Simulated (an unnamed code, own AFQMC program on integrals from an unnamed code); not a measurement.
**CH₃B (triplet): quantum Monte Carlo beside coupled cluster as a fragment species, def2-TZVP**

How near does AFQMC come to the top of the ladder for CH₃B (triplet)?

Computed with the unnamed code, Gaussian basis, and an in-house AFQMC program on its integrals; all values are calculated. Level: def2-TZVP, frozen cores.

Plan: PBE (unrestricted); CCSD(T) on UHF; r2SCAN (unrestricted); PBE0 (unrestricted); CCSDT(Q) on UHF; B3LYP (unrestricted); CCSD(T) on UHF; wB97M-V (unrestricted); CCSD(T) on UHF; B2PLYP (unrestricted); Phaseless AFQMC, CISD trial on UHF.

## (1) What is computed

The geometry is a PBE0/def2-SVP stationary point (not a proven minimum).

5 atoms, charge 0, spin multiplicity 3.

Atoms are counted from 1 here; the program's logs count them from 0.

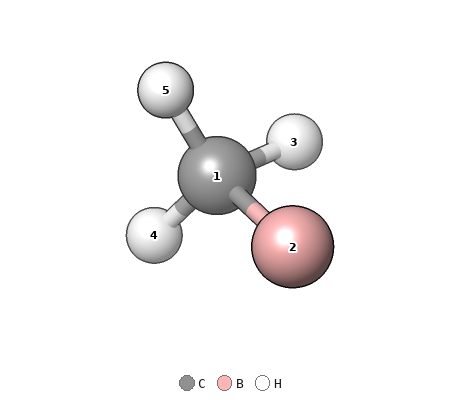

The structure; carbon grey, boron pink, hydrogen white; atoms are numbered from 1 in the order of the file.

## (2) PBE (unrestricted)

in.yaml

```yaml
crystal:
  periodic: [false, false, false]
  atoms:
    - {symbol: C, position_ang: [-0.352438, 0.330795, -0.302199]}
    - {symbol: B, position_ang: [-0.120055, -1.005664, 0.435891]}
    - {symbol: H, position_ang: [-1.130800, 0.803755, 0.334216]}
    - {symbol: H, position_ang: [0.507572, 1.022227, -0.311657]}
    - {symbol: H, position_ang: [-0.784079, 0.244287, -1.314051]}
basis:
  gaussian: {orbitals: def2-TZVP}
magnetization: {spin_polarized: true, initial_magnetization: 2}
hamiltonian: {xc: {name: PBE}}
output: {orbitals: {seedname: orbitals}}
```

Run with:

```sh
$ dft run in.yaml --threads 1 --pin off --events-out ev --progress --plain --max-ram 5632MiB --backend cpu
```

Standard output:

```text
Functional definition: PBE
  name "PBE"
  cite "Perdew, Burke & Ernzerhof, Phys. Rev. Lett. 77, 3865 (1996) doi:10.1103/PhysRevLett.77.3865"
  parent pbe
  parameter kappa = 0.804
  parameter beta = 0.06672455060314922
  exchange = pbe_x(kappa = kappa, mu = beta*pi^2/3)
  correlation = pbe_c(beta = beta)
481 factors; their error is unknown
mean field evaluation 1: about -1746.9139 eV, gradient 4.2e1 eV
mean field evaluation 2: about -1731.8138 eV, gradient 6.0e1 eV
mean field evaluation 4: about -1755.0267 eV, gradient 3.3e0 eV
mean field evaluation 8: about -1755.0937 eV, gradient 3.7e-2 eV
mean field evaluation 16: about -1755.0937 eV, gradient 8.2e-5 eV
mean field evaluation 32: about -1755.0496 eV, gradient 2.6e0 eV
mean field -1755.09369561 eV, -64.4985036684 hartree, gradient 9.4e-6 eV, S^2 2.002348; 3 other end points of the search recorded, 0 dependent functions left out
reference -1755.09373237 eV, -64.4985050193 hartree; 8, 6 occupied and 72, 74 virtual orbitals, 481 factors
Total energy: -1755.09373237 eV, -64.4985050193 hartree
```

It took 1.6 s on 1 thread of AMD EPYC 7R13 (Zen 3), shared host; peak memory 1.8 GiB.

From the report: ⟨S²⟩ of the determinant 2.002 (pure triplet: 2.00).

## (3) CCSD(T) on UHF

Edit in.yaml of step 2 so:

```diff
@@ -11,3 +11,2 @@
 magnetization: {spin_polarized: true, initial_magnetization: 2}
-hamiltonian: {xc: {name: PBE}}
-output: {orbitals: {seedname: orbitals}}
+correlation: {method: ccsd_t, electrons: outside_noble_gas, hamiltonian_folder: ham}
```

Run with:

```sh
$ dft run in.yaml --threads 1 --pin off --events-out ev --progress --plain --max-ram 16896MiB --backend cuda --devices 0, --max-vram 18GiB
```

Standard output (excerpt; [...] marks lines left out):

```text
Functional definition: HF
  name "HF"
  cite "Fock, Z. Phys. 61, 126 (1930) doi:10.1007/BF01340294"
  parent pbe
[...]
538 factors; integrals over basis functions are off by at most 1.3e-3 eV
[...]
mean field -1746.44326553 eV, -64.1806062264 hartree, gradient 4.6e-6 eV, S^2 2.003934; 5 other end points of the search recorded, 0 dependent functions left out
determinant -1746.44326553 eV, -64.1806062264 hartree, with singles and doubles -1753.07661461 eV, -64.4243773091 hartree
determinant -1746.25795921 eV, -64.1737963449 hartree, with singles and doubles -1752.88778124 eV, -64.4174378104 hartree
determinant -1746.44326553 eV, -64.1806062264 hartree, with singles and doubles -1753.04025955 eV, -64.4230412849 hartree
determinant -1746.25795921 eV, -64.1737963449 hartree, with singles and doubles -1752.85031208 eV, -64.4160608443 hartree
2 core orbitals not correlated: weight in the atoms' cores, before any rotation towards them, 1.000 or more for the frozen orbitals, at most 0.000 for the correlated occupied ones
reference -1746.44326553 eV, -64.1806062264 hartree; 6, 4 occupied and 72, 74 virtual orbitals, 538 factors
second order -5.89576557 eV of doubles, -0.00000000 eV of singles
cycle   1  -6.59699464 eV  change   -6.2e-7 eV  update   1.7e-6
perturbative correction -0.23505911 eV, -0.0086382630 hartree
Total energy: -1753.27531928 eV, -64.4316795708 hartree
```

Run time: 3.4 s. Hardware: 1 × NVIDIA H100 80GB HBM3 with 1 thread of AMD EPYC 7R13 (Zen 3), shared host; peak host memory 1.8 GiB.

From the report: ⟨S²⟩ of the determinant 2.004 (pure triplet: 2.00); correlation -6.8321 eV; T1 0.016; largest double amplitude 0.03.

This run also writes the integrals to the folder ham.

## (4) r2SCAN (unrestricted)

Edit in.yaml of step 3 so:

```diff
@@ -11,2 +11,2 @@
 magnetization: {spin_polarized: true, initial_magnetization: 2}
-correlation: {method: ccsd_t, electrons: outside_noble_gas, hamiltonian_folder: ham}
+hamiltonian: {xc: {name: r2SCAN}}
```

Run with:

```sh
$ dft run in.yaml --threads 1 --pin off --events-out ev --progress --plain --max-ram 5632MiB --backend cpu
```

Standard output:

```text
Functional definition: r2SCAN
  name "r2SCAN"
  cite "Furness, Kaplan, Ning, Perdew & Sun, J. Phys. Chem. Lett. 11, 8208 (2020) doi:10.1021/acs.jpclett.0c02405"
  cite "Furness, Kaplan, Ning, Perdew & Sun, J. Phys. Chem. Lett. 11, 9248 (2020) doi:10.1021/acs.jpclett.0c03077"
  parent r2scan
  parameter k0 = 0.174
  parameter k1 = 0.065
  parameter a1 = 4.9479
  exchange = r2scan_x(k0 = k0, k1 = k1, a1 = a1)
  correlation = r2scan_c
481 factors; their error is unknown
mean field evaluation 1: about -1750.1533 eV, gradient 3.8e1 eV
mean field evaluation 2: about -1743.1431 eV, gradient 4.8e1 eV
mean field evaluation 4: about -1756.8592 eV, gradient 1.7e0 eV
mean field evaluation 8: about -1756.8684 eV, gradient 2.6e-2 eV
mean field evaluation 16: about -1756.8684 eV, gradient 6.1e-5 eV
mean field evaluation 32: about -1756.8585 eV, gradient 1.0e0 eV
mean field -1756.86839625 eV, -64.5637227141 hartree, gradient 9.0e-6 eV, S^2 2.003493; 3 other end points of the search recorded, 0 dependent functions left out
reference -1756.86840968 eV, -64.5637232076 hartree; 8, 6 occupied and 72, 74 virtual orbitals, 481 factors
Total energy: -1756.86840968 eV, -64.5637232076 hartree
```

Run time: 4.1 s. Hardware: 1 thread of AMD EPYC 7R13 (Zen 3), shared host; peak memory 1.8 GiB.

From the report: ⟨S²⟩ of the determinant 2.003 (pure triplet: 2.00).

## (5) PBE0 (unrestricted)

Edit in.yaml of step 4 so:

```diff
@@ -11,2 +11,3 @@
 magnetization: {spin_polarized: true, initial_magnetization: 2}
-hamiltonian: {xc: {name: r2SCAN}}
+hamiltonian: {xc: {name: PBE0}}
+output: {orbitals: {seedname: orbitals}}
```

Same command.

Standard output:

```text
Functional definition: PBE0
  name "PBE0"
  cite "Adamo & Barone, J. Chem. Phys. 110, 6158 (1999) doi:10.1063/1.478522"
  cite "Perdew, Burke & Ernzerhof, Phys. Rev. Lett. 77, 3865 (1996) doi:10.1103/PhysRevLett.77.3865"
  parent pbe
  parameter a = 0.25
  parameter kappa = 0.804
  parameter beta = 0.06672455060314922
  exchange = (1 - a)*pbe_x(kappa = kappa, mu = beta*pi^2/3) + a*exact_x
  correlation = pbe_c(beta = beta)
481 factors; their error is unknown
mean field evaluation 1: about -1750.5498 eV, gradient 3.3e1 eV
mean field evaluation 2: about -1748.4934 eV, gradient 3.6e1 eV
mean field evaluation 4: about -1755.5351 eV, gradient 7.3e-1 eV
mean field evaluation 8: about -1755.5353 eV, gradient 1.8e-1 eV
mean field evaluation 16: about -1755.5355 eV, gradient 1.5e-4 eV
mean field evaluation 32: about -1755.4080 eV, gradient 2.2e0 eV
mean field -1755.53546073 eV, -64.5147382372 hartree, gradient 9.3e-6 eV, S^2 2.002351; 2 other end points of the search recorded, 0 dependent functions left out
reference -1755.53548842 eV, -64.5147392546 hartree; 8, 6 occupied and 72, 74 virtual orbitals, 481 factors
Total energy: -1755.53548842 eV, -64.5147392546 hartree
```

It took 2.4 s on 1 thread of AMD EPYC 7R13 (Zen 3), shared host; peak memory 1.8 GiB.

From the report: ⟨S²⟩ of the determinant 2.002 (pure triplet: 2.00).

## (6) CCSDT(Q) on UHF

Edit in.yaml of step 5 so:

```diff
@@ -11,3 +11,2 @@
 magnetization: {spin_polarized: true, initial_magnetization: 2}
-hamiltonian: {xc: {name: PBE0}}
-output: {orbitals: {seedname: orbitals}}
+correlation: {method: ccsdt_q, electrons: outside_noble_gas}
```

Run with:

```sh
$ dft run in.yaml --threads 1 --pin off --events-out ev --progress --plain --max-ram 16896MiB --backend cuda --devices 0, --max-vram 18GiB
```

Standard output (excerpt; [...] marks lines left out):

```text
Functional definition: HF
  name "HF"
  cite "Fock, Z. Phys. 61, 126 (1930) doi:10.1007/BF01340294"
  parent pbe
[...]
1092 factors; integrals over basis functions are off by at most 2.3e-7 eV
[...]
mean field -1746.44326801 eV, -64.1806063176 hartree, gradient 4.6e-6 eV, S^2 2.003934; 5 other end points of the search recorded, 0 dependent functions left out
determinant -1746.44326801 eV, -64.1806063176 hartree, with singles and doubles -1753.07663705 eV, -64.4243781334 hartree
determinant -1746.25796132 eV, -64.1737964224 hartree, with singles and doubles -1752.88780336 eV, -64.4174386236 hartree
determinant -1746.44326801 eV, -64.1806063176 hartree, with singles and doubles -1753.04025427 eV, -64.4230410911 hartree
determinant -1746.25796132 eV, -64.1737964224 hartree, with singles and doubles -1752.85030652 eV, -64.4160606401 hartree
2 core orbitals not correlated: weight in the atoms' cores, before any rotation towards them, 1.000 or more for the frozen orbitals, at most 0.000 for the correlated occupied ones
reference -1746.44326801 eV, -64.1806063176 hartree; 6, 4 occupied and 72, 74 virtual orbitals, 1092 factors
second order -5.89579209 eV of doubles, -0.00000000 eV of singles
cycle   1  -6.36620395 eV  change   -4.7e-1 eV  update   6.7e-2
[...]
cycle  15  -6.85296391 eV  change   -3.8e-7 eV  update   1.2e-6
perturbative correction -0.00871301 eV, -0.0003201971 hartree
Total energy: -1753.30494493 eV, -64.4327682934 hartree
```

It took 6.5 s on 1 × NVIDIA H100 80GB HBM3 with 1 thread of AMD EPYC 7R13 (Zen 3), shared host; peak host memory 1.8 GiB.

From the report: ⟨S²⟩ of the determinant 2.004 (pure triplet: 2.00); correlation -6.8617 eV; T1 0.017; largest double amplitude 0.03.

## (7) B3LYP (unrestricted)

Edit in.yaml of step 6 so:

```diff
@@ -11,2 +11,2 @@
 magnetization: {spin_polarized: true, initial_magnetization: 2}
-correlation: {method: ccsdt_q, electrons: outside_noble_gas}
+hamiltonian: {xc: {name: B3LYP}}
```

Run with:

```sh
$ dft run in.yaml --threads 1 --pin off --events-out ev --progress --plain --max-ram 5632MiB --backend cpu
```

Standard output (excerpt; [...] marks lines left out):

```text
Functional definition: B3LYP
  name "B3LYP"
  cite "Stephens, Devlin, Chabalowski & Frisch, J. Phys. Chem. 98, 11623 (1994) doi:10.1021/j100096a001"
  cite "Becke, Phys. Rev. A 38, 3098 (1988) doi:10.1103/PhysRevA.38.3098"
  cite "Lee, Yang & Parr, Phys. Rev. B 37, 785 (1988) doi:10.1103/PhysRevB.37.785"
  cite "Vosko, Wilk & Nusair, Can. J. Phys. 58, 1200 (1980) doi:10.1139/p80-159"
[...]
481 factors; their error is unknown
[...]
mean field -1758.07701246 eV, -64.6081385406 hartree, gradient 6.2e-6 eV, S^2 2.002029; 2 other end points of the search recorded, 0 dependent functions left out
reference -1758.07721619 eV, -64.6081460273 hartree; 8, 6 occupied and 72, 74 virtual orbitals, 481 factors
Total energy: -1758.07721619 eV, -64.6081460273 hartree
```

It took 2.4 s on 1 thread of AMD EPYC 7R13 (Zen 3), shared host; peak memory 1.8 GiB.

From the report: ⟨S²⟩ of the determinant 2.002 (pure triplet: 2.00).

(Continued in part 2 of 2.)
